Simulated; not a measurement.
# The band structure of Si by PBEsol, LDA and r²SCAN

Si in the cubic space group Fd3̄m, with a = 5.427 Å. The same cell and path were run with PBEsol, LDA and r²SCAN. Each set has its zero at its own valence-band top.

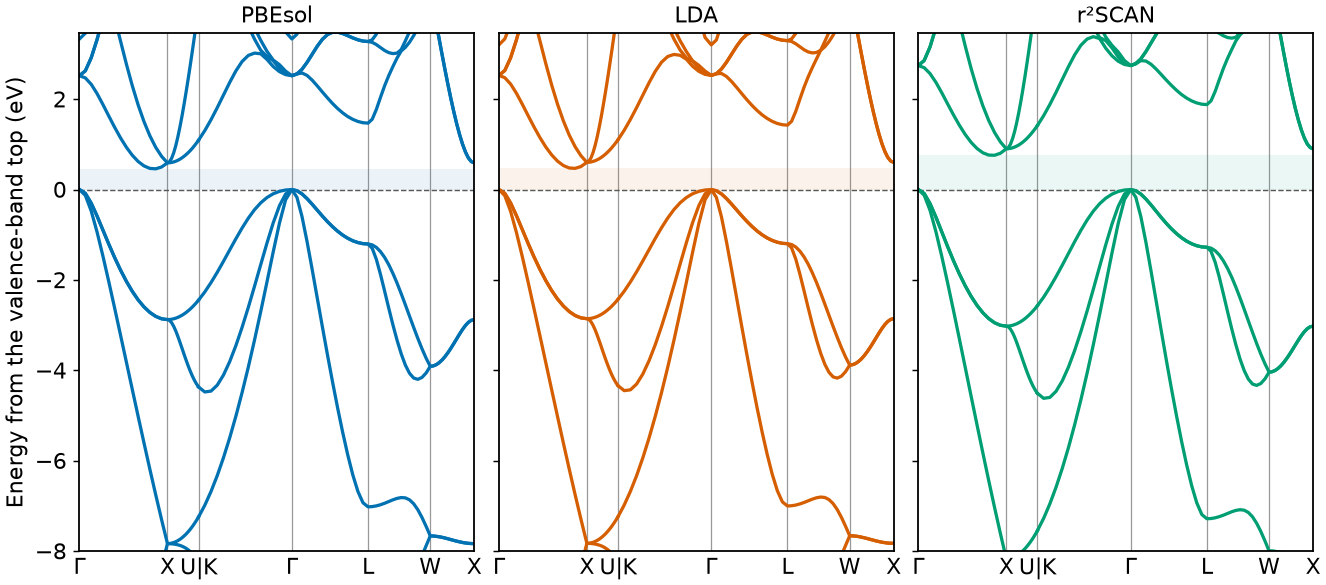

```
functional  gap on the path (eV)  smallest vertical gap (eV)  valence top                               conduction bottom
    PBEsol                  0.46                        2.52            Γ  between X and Γ (about 13 % of the way from X)
       LDA                  0.47                        2.53            Γ  between X and Γ (about 13 % of the way from X)
    r²SCAN                  0.76                        2.74            Γ  between X and Γ (about 13 % of the way from X)
```

r²SCAN gives the widest gap on this path, 0.76 eV, and PBEsol the narrowest, 0.46 eV: 0.30 eV apart. Both band edges stay at the same points.

The crystal structure behind this run, an ordinary form of Si, was measured under non-ambient conditions.

Unless a measurement is named, the values are calculated.

Run times and hardware (SCF, bands and DOS, Si, 2 atoms, k-mesh 12×12×12, dense mesh 20×20×20), all on 2 threads of Arm Neoverse V2, shared host:

| level | cutoff | wall time |
| --- | --- | --- |
| r2SCAN | 500 eV | 6.9 s |
| PBEsol | 420 eV | 3.4 s |
| LDA | 420 eV | 3.4 s |
